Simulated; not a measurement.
# MnIr: magnetic order against temperature

MnIr (space group P4/mmm, No. 123), with a = 2.726 Å and c = 3.643 Å. Classical Heisenberg spins (576 of them), simulated by Monte Carlo with exchange couplings computed with PBEsol.

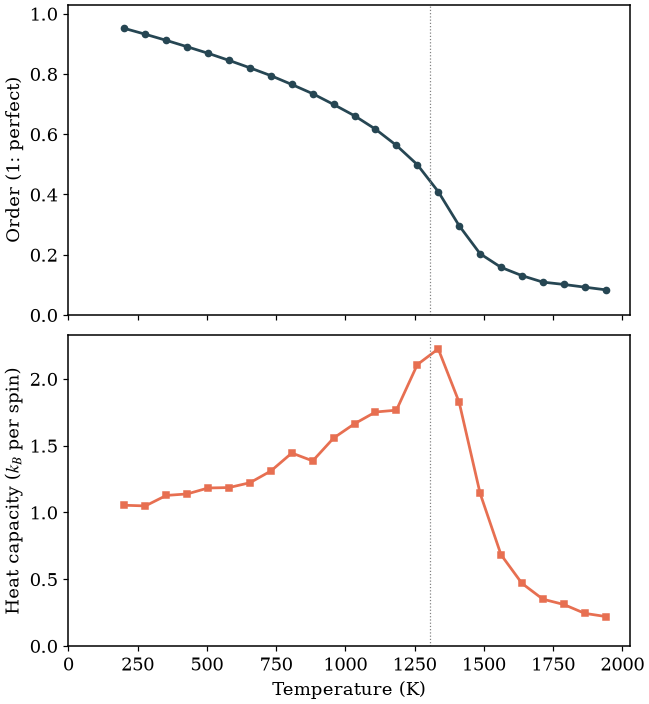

The heat capacity peaks near 1306 K, where the antiferromagnetic order breaks down. Mean-field theory with the same couplings puts the transition at 1700 K, about 30 % higher, because it leaves out the fluctuations of neighbouring spins. Couplings and temperature belong to the order that was computed; the real material may order differently. Above the peak a little order remains because the simulated piece of crystal is finite, and the scatter of the points is statistical. Towards low temperature the heat capacity tends to one k_B per spin, not to zero: the spins are classical vectors.

Measured cost: 15 min on 4 threads of Arm Neoverse V2, shared host (SCF, exchange couplings and bands, from a saved state, PBEsol, spin-polarised, MnIr, 4 atoms, k-mesh 7×14×12, cutoff 420 eV). The earlier runs whose files it reads are not counted.
